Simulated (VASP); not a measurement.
# Al2Pt: formation energy of a vacancy on the Al site, part 3 of 4

Aim: the formation energy and local structure of a vacancy on the Al site in Al2Pt. The start is a cell from a database of measured crystal structures.

VASP 6.6.1, plane waves and PAW; the level of theory is named at each step.

So far. Step 4 (Reference Al): The run ended after 2 ionic steps, 0.003 eV below its first step, once forces and stress met EDIFFG = -0.02. Step 4 (Reference Al): Energy at zero smearing: -4.09621 eV.

The database entry behind the starting cell differs from later determinations by our own check (0.1 to 0.3 % short, probably kX units), so it need not match the best structure at ambient conditions.

## (5) Reference Pt

This step: PBEsol; plane waves and PAW (Pt) (VASP 6.6.1).

System of this step: Pt. The structure is cubic, space group Fm-3m (No. 225). Conventional cell: a = 3.920 Å, b = 3.920 Å, c = 3.920 Å, α = 90.00°, β = 90.00°, γ = 90.00°. Nearest to Pt lie 12 Pt at 2.77 Å.

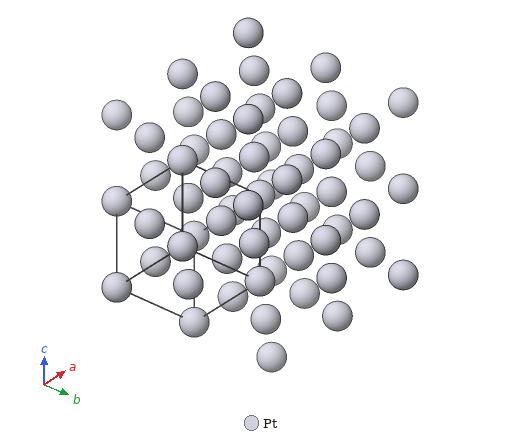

The cell of this step (platinum light grey). 2×2×2 conventional cells are drawn. Some periodic images of atoms are drawn too.

Pt is not exchanged here; its energy serves the host's formation enthalpy.

INCAR reads:

```
SYSTEM = Pt
PREC = Normal
ENCUT = 300
EDIFF = 1E-05
NELM = 120
ISMEAR = 1
SIGMA = 0.1
LREAL = Auto
ALGO = Fast
GGA = PS
NBANDS = 11
LASPH = .TRUE.
LORBIT = 11
LWAVE = .FALSE.
LCHARG = .FALSE.
KPAR = 4
IBRION = 2
NSW = 25
ISIF = 3
EDIFFG = -0.02
POTIM = 0.4
```

POSCAR reads:

```
Pt
1.0
    0.0000000000      1.9600000000      1.9600000000
    1.9600000000      0.0000000000      1.9600000000
    1.9600000000      1.9600000000      0.0000000000
Pt
1
Direct
    0.0000000000      0.0000000000      0.0000000000
```

KPOINTS reads:

```
Automatic mesh
0
Gamma
12 12 12
0 0 0
```

PAW data sets: Pt (PBE family, release 64).

The run is started by

```bash
$ mpirun -np 4 vasp_std
```

Log:

```text
[banner, memory and clock lines left out]
running    4 mpi-ranks, on    1 nodes
 distrk:  each k-point on    1 cores,    4 groups
 distr:  one band on    1 cores,    1 groups

 POSCAR found type information on POSCAR Pt
 POSCAR found :  1 types and       1 ions
 [... a notice as in an earlier step ...]

 [... a notice as in an earlier step ...]

 LDA part: xc-table for (Slater+PW92), standard interpolation
 POSCAR, INCAR and KPOINTS ok, starting setup
 FFT: planning ... GRIDC
 FFT: planning ... GRID_SOFT
 FFT: planning ... GRID
 WAVECAR not read
 entering main loop
       N       E                     dE             d eps       ncg     rms          rms(c)
DAV:   1     0.191979539815E+02    0.19198E+02   -0.37620E+03  1904   0.512E+02
DAV:   2    -0.713986434776E+01   -0.26338E+02   -0.25492E+02  1845   0.126E+02
DAV:   3    -0.741459908152E+01   -0.27473E+00   -0.27450E+00  1838   0.119E+01
DAV:   4    -0.741564001138E+01   -0.10409E-02   -0.10409E-02  1812   0.855E-01
DAV:   5    -0.741564819133E+01   -0.81800E-05   -0.81795E-05  1851   0.695E-02    0.134E+01
RMM:   6    -0.701958808745E+01    0.39606E+00   -0.39245E-01  1584   0.525E+00    0.686E+00
RMM:   7    -0.697638778828E+01    0.43200E-01   -0.76519E-02  1584   0.247E+00    0.256E+00
RMM:   8    -0.697310383330E+01    0.32840E-02   -0.13319E-02  1584   0.943E-01    0.875E-01
RMM:   9    -0.697203005224E+01    0.10738E-02   -0.18808E-03  1584   0.357E-01    0.462E-02
RMM:  10    -0.697204842546E+01   -0.18373E-04   -0.18083E-04  1544   0.914E-02    0.376E-02
RMM:  11    -0.697204557925E+01    0.28462E-05   -0.12533E-05  1232   0.265E-02
   1 F= -.69720456E+01 E0= -.69712778E+01  d E =-.697205E+01
 curvature:   0.00 expect dE= 0.000E+00 dE for cont linesearch  0.000E+00
 trial: gam= 0.00000 g(F)=  0.704E-64 g(S)=  0.174E-02 ort = 0.000E+00 (trialstep = 0.100E+01)
 search vector abs. value=  0.174E-02
 bond charge predicted
       N       E                     dE             d eps       ncg     rms          rms(c)
DAV:   1    -0.698926724128E+01   -0.17219E-01   -0.35820E-01  1656   0.550E+00    0.965E-01
RMM:   2    -0.697177584465E+01    0.17491E-01   -0.18468E-02  1584   0.110E+00    0.355E-01
RMM:   3    -0.697097888373E+01    0.79696E-03   -0.17188E-03  1584   0.365E-01    0.197E-01
RMM:   4    -0.697107850955E+01   -0.99626E-04   -0.29510E-04  1574   0.136E-01    0.262E-02
RMM:   5    -0.697107168061E+01    0.68289E-05   -0.38527E-05  1464   0.484E-02
   2 F= -.69710717E+01 E0= -.69702655E+01  d E =0.973899E-03
 trial-energy change:    0.000974  1 .order    0.000885   -0.001736    0.003506
 step:   0.3094(harm=  0.3311)  dis= 0.00000  next Energy=    -6.972311 (dE=-0.266E-03)
 bond charge predicted
       N       E                     dE             d eps       ncg     rms          rms(c)
DAV:   1    -0.698062955361E+01   -0.95510E-02   -0.16808E-01  1692   0.380E+00    0.637E-01
RMM:   2    -0.697273170266E+01    0.78979E-02   -0.84121E-03  1584   0.744E-01    0.262E-01
RMM:   3    -0.697226047190E+01    0.47123E-03   -0.91250E-04  1584   0.266E-01    0.137E-01
RMM:   4    -0.697227930380E+01   -0.18832E-04   -0.10207E-04  1571   0.805E-02    0.841E-03
RMM:   5    -0.697228020686E+01   -0.90306E-06   -0.13687E-05  1192   0.266E-02
   3 F= -.69722802E+01 E0= -.69715009E+01  d E =-.234628E-03
 curvature:  -0.17 expect dE=-0.160E-07 dE for cont linesearch -0.160E-07
 trial: gam=-0.00741 g(F)=  0.533E-64 g(S)=  0.966E-07 ort = 0.130E-04 (trialstep = 0.862E+00)
 search vector abs. value=  0.105E-09
 reached required accuracy - stopping structural energy minimisation
```

Elapsed: 2.8 s, on 4 MPI ranks of Intel Xeon Platinum 8488C (Sapphire Rapids), shared host; peak memory 0.4 GiB.

OUTCAR, selected parts (step 5):

```text
   k-points           NKPTS =     72   k-points in BZ     NKDIM =     72   number of bands    NBANDS=     11

   ENCUT  =  300.0 eV  22.05 Ry    4.70 a.u.   3.91  3.91  3.91*2*pi/ulx,y,z

   NELECT =      10.0000    total number of electrons

 E-fermi :  11.2407

 k-point     1 :       0.0000    0.0000    0.0000
  band No.  band energies     occupation
    ...
      2       7.3837      2.00000
      3       7.3837      2.00000
      4       7.3837      2.00000
      5       9.5850      2.00000
      6       9.5850      2.00000
      7      25.8148      0.00000
      8      30.8047      0.00000
      9      30.8047      0.00000
     10      30.8047      0.00000
     11      36.1250      0.00000

  Total       -0.0009136     -0.0009136     -0.0009136      0.0000000      0.0000000      0.0000000
  in kB       -0.0976257     -0.0976257     -0.0976257      0.0000000      0.0000000      0.0000000
  external PRESSURE =      -0.0976257 kB  Pullay stress =       0.0000000 kB

 POSITION                                       TOTAL-FORCE (eV/Angst)
 -----------------------------------------------------------------------------------
      0.00000      0.00000      0.00000         0.000000      0.000000     -0.000000
 -----------------------------------------------------------------------------------
    total drift:                               -0.000000      0.000000      0.000000

  FREE ENERGIE OF THE ION-ELECTRON SYSTEM (eV)
  ---------------------------------------------------
  free  energy   TOTEN  =        -6.9722802069 eV

  energy  without entropy=       -6.9699424079  energy(sigma->0) =       -6.97150094

[... 4 parts as in an earlier step ...]

[... 12 further parts left out ...]
```

The steps of the relaxation:

```
step  energy less that of the first step (eV)  largest force (eV/Å)  pressure (GPa)  volume (Å³)
   1                                   0.0000                0.0000           -1.30        15.06
   2                                   0.0010                0.0000            2.67        14.85
   3                                  -0.0002                0.0000           -0.01        14.99
```

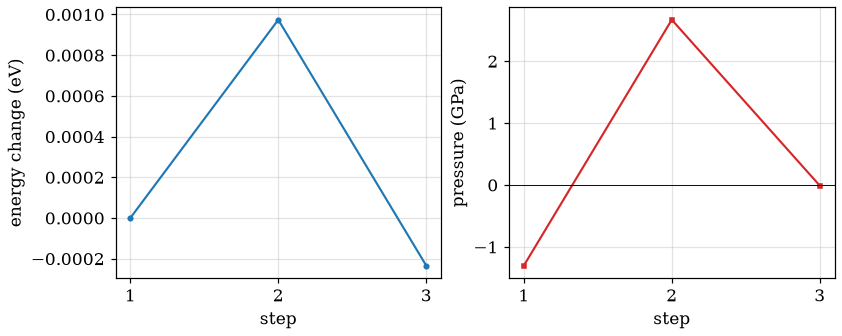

Energy and pressure along the relaxation.

```
conventional cell, symmetrised  before  after  change
                         a (Å)   3.920  3.914  -0.1 %
                         b (Å)   3.920  3.914  -0.1 %
                         c (Å)   3.920  3.914  -0.1 %
              volume (Å³/atom)   15.06  14.99  -0.4 %
```

Final coordinates:

```xyz
1
Lattice="0.0000 1.9571 1.9571 1.9571 0.0000 1.9571 1.9571 1.9571 0.0000" Properties=species:S:1:pos:R:3 pbc="T T T"
Pt    0.0000    0.0000    0.0000
```

This step gave:

```
electronic cycles       : 21
electrons               : 10
free energy (TOTEN)     : -6.972 eV
energy at zero smearing : -6.972 eV
Fermi energy            : 11.24 eV
```

The run ended after 3 ionic steps, 0.000 eV below its first step, once forces and stress met EDIFFG = -0.02.

Energy at zero smearing: -6.97150 eV.

(Part 3 of 4 ends here.)

[Lines on the potential files, build, host, timing and source positions are cut from VASP's logs without a mark.]

[Logs are printed without paths, hosts, clocks, repeated set-up lines and the standing remarks that a program may print on its own settings, such as how far it seeks lower states.]

[Hosts, paths, dates, database ids (printed as entryN), source tags and the programs' standing remarks are cut or masked in the printed files.]

[Runs that stopped without an error message from VASP are left out.]

[In band tables of VASP the shares of atoms and orbitals are scaled to a sum of 1 inside the atoms' spheres.]
